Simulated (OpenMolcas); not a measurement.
**Pr³⁺: CASSCF and CASPT2 terms and fine-structure levels**

Aim: the low terms and levels of Pr³⁺, with their order and spacing, then second-order correlation under several settings.

The numbers are computed with OpenMolcas 26.06 (state-averaged CASSCF and CASPT2, spin-orbit coupling by RASSI with atomic mean-field integrals), except any that are marked as measured or tabulated.

## 1. Starting point

* Species: Pr³⁺ (praseodymium, Z = 59, 56 electrons)
* Basis: ANO-RCC-VDZP [7s6p4d2f1g], 68 functions
* Scalar Hamiltonian: DKH2, point nucleus
* Inactive shells: 1s 2s 2p 3s 3p 3d 4s 4p 4d 5s 5p
* Active space: 2 electrons in 7 orbitals (4f)
* Some configurations of this space: 4f2
* Orbitals: optimised for the highest spin of each parity, averaged over all roots

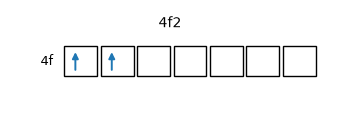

Outer shells as boxes.

The work runs as a chain of OpenMolcas steps in one folder; each step below is one input file. Labels, J, g values, rates, χT and fits are worked out afterwards by a script from the matrices that RASSI stores.

## 2. One- and two-electron integrals

The input, a.inp:

```
&GATEWAY
Coord
1

Pr 0.0 0.0 0.0
Basis=ANO-RCC-VDZP
Group=XYZ
NoMove
AngMom=0.0 0.0 0.0
AMFI
&SEWARD
```

The run is started by

```
$ OMP_NUM_THREADS=1 MOLCAS_MEM=2252 MOLCAS_PROJECT=a pymolcas a.inp > a.log
```

The program printed:

```text
Basis set label: PR.ANO-RCC...7S6P4D2F1G.

      Electronic valence basis set:
      ------------------
      Associated Effective Charge  59.000000 au
      Associated Actual Charge     59.000000 au
      Nuclear Model: Point charge

      Shell  nPrim  nBasis  Cartesian Spherical Contaminant
         s      25       7        X
         p      22       6        X
         d      15       4                 X
         f      11       2                 X
         g       4       1                 X
                  Relativistic Douglas-Kroll-Hess integrals:
                    - DKH order of Hamiltonian: 2
                    - DKH order of Properties : 0
                  Atomic mean-field integrals
```

## 3. Reference wave functions, triplets of even parity, 21 roots

The input, a.inp:

```
&RASSCF
FileOrb=start.orb
Symmetry=1
Spin=3
nActEl=2 0 0
Inactive=15 12
Ras2=0 7
CIRoot=21 21 1
SDav=21
CIMx=300
Iter=120 100
PrWF=0.3
OrbListing=Nothing
MaxOrb=0
Atom
>>> COPY $Project.JobIph JOB001
```

The run is started by

```
$ OMP_NUM_THREADS=1 MOLCAS_MEM=2252 MOLCAS_PROJECT=a pymolcas a.inp > a.log
```

start.orb holds the contracted functions of the basis, ordered by shell, or the orbitals of the step before.

The program printed, shortened:

```text
[...]
      Number of active orbitals                  7
[...]
      Spin quantum number                      1.0
[...]
      Active orbitals                            0   7
[...]
      Number of CSFs                            21
      Number of root(s) required                21
[...]
      Convergence after  8 iterations
[...]
      Natural orbitals and occupation numbers for root  1
      sym 2:   0.601589   0.370561   0.370561   0.027850  -0.000000   0.601589   0.027850
      Natural orbitals and occupation numbers for root  2
      sym 2:   0.594844   0.594844  -0.000000   0.023574   0.023574   0.381582   0.381582
      Natural orbitals and occupation numbers for root  3
      sym 2:   0.631282   0.313792   0.000000   0.313792   0.631282   0.054925   0.054925
::    RASSCF root number  1 Total energy:  -9228.48484357
::    RASSCF root number  2 Total energy:  -9228.48484357
::    RASSCF root number  3 Total energy:  -9228.48484357
[...]
::    RASSCF root number 18 Total energy:  -9228.45758007
::    RASSCF root number 19 Total energy:  -9228.35761391
::    RASSCF root number 20 Total energy:  -9228.35761391
::    RASSCF root number 21 Total energy:  -9228.35761391
```

## 4. CASSCF: singlets of even parity, 28 roots

The input, a.inp:

```
&RASSCF
FileOrb=start.orb
Symmetry=1
Spin=1
nActEl=2 0 0
Inactive=15 12
Ras2=0 7
CIRoot=28 28 1
SDav=28
CIMx=300
Iter=120 100
PrWF=0.3
OrbListing=Nothing
MaxOrb=0
Atom
CIOnly
>>> COPY $Project.JobIph JOB002
```

The run is started by

```
$ OMP_NUM_THREADS=1 MOLCAS_MEM=2252 MOLCAS_PROJECT=a pymolcas a.inp > a.log
```

The program printed, shortened:

```text
[...]
      Number of active orbitals                  7
[...]
      Spin quantum number                      0.0
[...]
      Active orbitals                            0   7
[...]
      Number of CSFs                            28
      Number of root(s) required                28
[...]
      Natural orbitals and occupation numbers for root  1
      sym 2:   0.595432   0.213447   0.000011   0.039490   0.311122   0.838517   0.001980
      Natural orbitals and occupation numbers for root  2
      sym 2:   0.595768   0.043642   0.084501   0.748855   0.117818   0.279380   0.130037
      Natural orbitals and occupation numbers for root  3
      sym 2:   0.864780   0.000096   0.039580   0.710814   0.174269   0.194591   0.015870
::    RASSCF root number  1 Total energy:  -9228.45379287
::    RASSCF root number  2 Total energy:  -9228.45379287
::    RASSCF root number  3 Total energy:  -9228.45379287
[...]
::    RASSCF root number 25 Total energy:  -9228.36833132
::    RASSCF root number 26 Total energy:  -9228.36833132
::    RASSCF root number 27 Total energy:  -9228.36833132
::    RASSCF root number 28 Total energy:  -9228.20115246
```

CIOnly: the orbitals of an earlier block are kept, and only the CI is solved.

## 5. RASSI: spin-orbit coupling between the states

The input, a.inp:

```
&RASSI
NrOfJobIphs=2 18 14
1 2 3 4 5 6 7 8 9 10 11 12 13 14 15 16 17 18
1 2 3 4 5 6 7 8 9 10 11 12 13 14
IphNames
JOB001
JOB002
EJob
SpinOrbit
DIPRint=1.0
SOCoupling=1000.0
Subsets=2
MEES
Property=10
'ANGMOM' 1 'ANGMOM' 2 'ANGMOM' 3 'MLTPL  1' 1 'MLTPL  1' 2 'MLTPL  1' 3
'AMFI' 1 'AMFI' 2 'AMFI' 3 'MLTPL  2' 6
SOProperty=3
'ANGMOM' 1 'ANGMOM' 2 'ANGMOM' 3
```

The run is started by

```
$ OMP_NUM_THREADS=1 MOLCAS_MEM=2252 MOLCAS_PROJECT=a pymolcas a.inp > a.log
```

The program printed:

```text
SPIN-FREE ENERGIES:
  (Shifted by EMIN (a.u.) =      -9228.4848435682)

 SF State       Relative EMIN(au)   Rel lowest level(eV)    D:o, cm**(-1)      L_eff

     1             0.0000000000        0.0000000000              0.0000         5.0
     2             0.0000000000        0.0000000000              0.0000         5.0
     3             0.0000000000        0.0000000000              0.0000         5.0
     4             0.0000000000        0.0000000000              0.0000         5.0
     5             0.0000000000        0.0000000000              0.0000         5.0
     6             0.0000000000        0.0000000000              0.0000         5.0
     7             0.0000000000        0.0000000000              0.0000         5.0
     8             0.0000000000        0.0000000000              0.0000         5.0
     9             0.0000000000        0.0000000000              0.0000         5.0
    10             0.0000000000        0.0000000000              0.0000         5.0
    11             0.0000000000        0.0000000000              0.0000         5.0
    12             0.0272634991        0.7418776054           5983.6464         3.0
    13             0.0272634991        0.7418776054           5983.6464         3.0
    14             0.0272634991        0.7418776054           5983.6464         3.0
    15             0.0272634991        0.7418776054           5983.6464         3.0
    16             0.0272634991        0.7418776054           5983.6464         3.0
    17             0.0272634991        0.7418776054           5983.6464         3.0
    18             0.0272634991        0.7418776054           5983.6464         3.0
    19             0.0310506945        0.8449324416           6814.8397         4.0
    20             0.0310506945        0.8449324416           6814.8397         4.0
    21             0.0310506945        0.8449324416           6814.8397         4.0
    22             0.0310506945        0.8449324416           6814.8397         4.0
    23             0.0310506945        0.8449324416           6814.8397         4.0
    24             0.0310506945        0.8449324416           6814.8397         4.0
    25             0.0310506945        0.8449324416           6814.8397         4.0
    26             0.0310506945        0.8449324416           6814.8397         4.0
    27             0.0310506945        0.8449324416           6814.8397         4.0
    28             0.0961129234        2.6153658813          21094.3484         2.0
    29             0.0961129234        2.6153658813          21094.3484         2.0
    30             0.0961129234        2.6153658813          21094.3484         2.0
    31             0.0961129234        2.6153658813          21094.3484         2.0
    32             0.0961129234        2.6153658813          21094.3484         2.0
     Dipole printing threshold changed to   1.00000000E+00
Eigenvalues of complex Hamiltonian:
   -----------------------------------
  (Shifted by EMIN (a.u.) =      -9228.4848435682)

 SO State       Relative EMIN(au)   Rel lowest level(eV)    D:o, cm**(-1)     J-value

     1            -0.0122502532        0.0000000000              0.0000         3.8
     2            -0.0122502532        0.0000000000              0.0000         2.4
     3            -0.0122502532        0.0000000000              0.0000         3.8
     4            -0.0122502532        0.0000000000              0.0000         3.1
     5            -0.0122502532        0.0000000000              0.0000         3.4
     6            -0.0122502532        0.0000000000              0.0000         2.5
     7            -0.0122502532        0.0000000000              0.0000         3.1
     8            -0.0122502532        0.0000000000              0.0000         3.5
     9            -0.0122502532        0.0000000000              0.0000         2.8
    10            -0.0018595203        0.2827462468           2280.5023         4.8
    11            -0.0018595203        0.2827462468           2280.5023         4.7
    12            -0.0018595203        0.2827462468           2280.5023         4.3
    13            -0.0018595203        0.2827462468           2280.5023         4.2
    14            -0.0018595203        0.2827462468           2280.5023         4.3
    15            -0.0018595203        0.2827462468           2280.5023         4.5
    16            -0.0018595203        0.2827462468           2280.5023         3.1
    17            -0.0018595203        0.2827462468           2280.5023         2.4
    18            -0.0018595203        0.2827462468           2280.5023         3.7
    19            -0.0018595203        0.2827462468           2280.5023         3.9
    20            -0.0018595203        0.2827462468           2280.5023         3.3
    21             0.0092976013        0.5863469902           4729.2074         5.8
    22             0.0092976013        0.5863469902           4729.2074         5.8
    23             0.0092976013        0.5863469902           4729.2074         3.8
    24             0.0092976013        0.5863469902           4729.2074         4.8
    25             0.0092976013        0.5863469902           4729.2074         4.2
    26             0.0092976013        0.5863469902           4729.2074         5.4
    27             0.0092976013        0.5863469902           4729.2074         5.4
    28             0.0092976013        0.5863469902           4729.2074         4.3
    29             0.0092976013        0.5863469902           4729.2074         5.5
    30             0.0092976013        0.5863469902           4729.2074         5.1
    31             0.0092976013        0.5863469902           4729.2074         4.3
    32             0.0092976013        0.5863469902           4729.2074         4.3
    33             0.0092976013        0.5863469902           4729.2074         3.4
    34             0.0187526763        0.8436326879           6804.3565         1.1
    35             0.0187526763        0.8436326879           6804.3565         1.8
    36             0.0187526763        0.8436326879           6804.3565         1.9
    37             0.0187526763        0.8436326879           6804.3565         1.8
    38             0.0187526763        0.8436326879           6804.3565         1.1
    39             0.0254039789        1.0246238521           8264.1487         1.6
    40             0.0254039789        1.0246238521           8264.1487         2.2
    41             0.0254039789        1.0246238521           8264.1487         2.5
Weights of the five most important spin-orbit-free states for each spin-orbit state.

 SO State  Total energy (au)           Spin-free states, spin, and weights
 -------------------------------------------------------------------------------------------------------
    1        -0.012250      10 1.0  0.3818   11 1.0  0.3756    7 1.0  0.1224    9 1.0  0.0261   27 0.0  0.0190
    2        -0.012250       1 1.0  0.2325    3 1.0  0.2023    2 1.0  0.1723    4 1.0  0.1292    8 1.0  0.0950
    3        -0.012250      11 1.0  0.3886   10 1.0  0.3853    9 1.0  0.1436    7 1.0  0.0225   25 0.0  0.0126
    4        -0.012250       3 1.0  0.2712    1 1.0  0.2363    2 1.0  0.2003    8 1.0  0.1351    4 1.0  0.0715
    5        -0.012250       7 1.0  0.3154    9 1.0  0.2938    6 1.0  0.1952    5 1.0  0.0489    1 1.0  0.0368
    6        -0.012250       2 1.0  0.2566    1 1.0  0.1816    4 1.0  0.1803    8 1.0  0.1025    3 1.0  0.0985
    7        -0.012250       8 1.0  0.2672    6 1.0  0.2387    5 1.0  0.1790    3 1.0  0.1188    2 1.0  0.0464
    8        -0.012250       9 1.0  0.2719    7 1.0  0.2475    5 1.0  0.1642    8 1.0  0.0685    6 1.0  0.0611
    9        -0.012250       4 1.0  0.2881    5 1.0  0.2034    6 1.0  0.1869    8 1.0  0.0923    1 1.0  0.0638
   10        -0.001860      11 1.0  0.8000    7 1.0  0.0846    9 1.0  0.0669    6 1.0  0.0108    2 1.0  0.0077
   11        -0.001860      10 1.0  0.7806    7 1.0  0.0872    9 1.0  0.0860    5 1.0  0.0131   11 1.0  0.0092
   12        -0.001860       9 1.0  0.4405    5 1.0  0.1643   10 1.0  0.1062    6 1.0  0.0943   11 1.0  0.0654
```

These steps: 7.5 s of run time, 1 thread, shared host.

Spin-free terms, from the roots grouped by L:

```
configuration  term  E (eV)
          4f2    3H  0.0000
          4f2    3F  0.7419
          4f2    1G  0.8449
```

Fine-structure levels, from the RASSI matrices grouped by J:

```
Configuration  Term  J  E (eV)      g  Leading %
          4f2    3H  4  0.0000  0.805         97
          4f2    3H  5  0.2827  1.033        100
          4f2    3H  6  0.5863  1.167        100
          4f2    3F  2  0.8436  0.670         99
          4f2    3F  3  1.0246  1.084        100
          4f2    1G  4  1.0259  1.115         51
          4f2    3F  4  1.4092  1.130         53
```

The table of levels holds 7 of 8 computed; the rest, higher up, is left out.

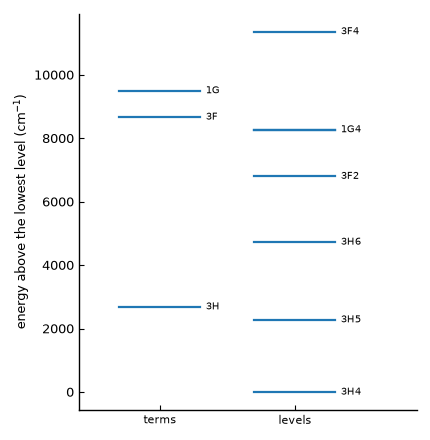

Terms (left) and the levels that spin-orbit coupling splits them into (right).

Orbitals of the lowest block:

```
shell     space  energy (hartree)  mean occupation  ⟨r²⟩ (bohr²)
   1s  inactive        -1550.1222            2.000      0.000755
   2s  inactive         -254.5210            2.000        0.0124
   2p  inactive         -227.9985            6.000       0.00995
   3s  inactive          -57.5740            2.000        0.0840
   3p  inactive          -48.9372            6.000        0.0840
   3d  inactive          -36.6372           10.000        0.0717
   4s  inactive          -13.1078            2.000         0.435
   4p  inactive          -10.1666            6.000         0.490
   4d  inactive           -5.7954           10.000         0.608
   4f      RAS2                              2.000          1.20
   5s  inactive           -2.7872            2.000          2.50
   5p  inactive           -1.9451            6.000          3.22
```

(Continued in part 2 of 3.)

Timing: 4 timed runs behind this needed 4.6 to 11 s of wall time each, on one thread (processor not recorded).
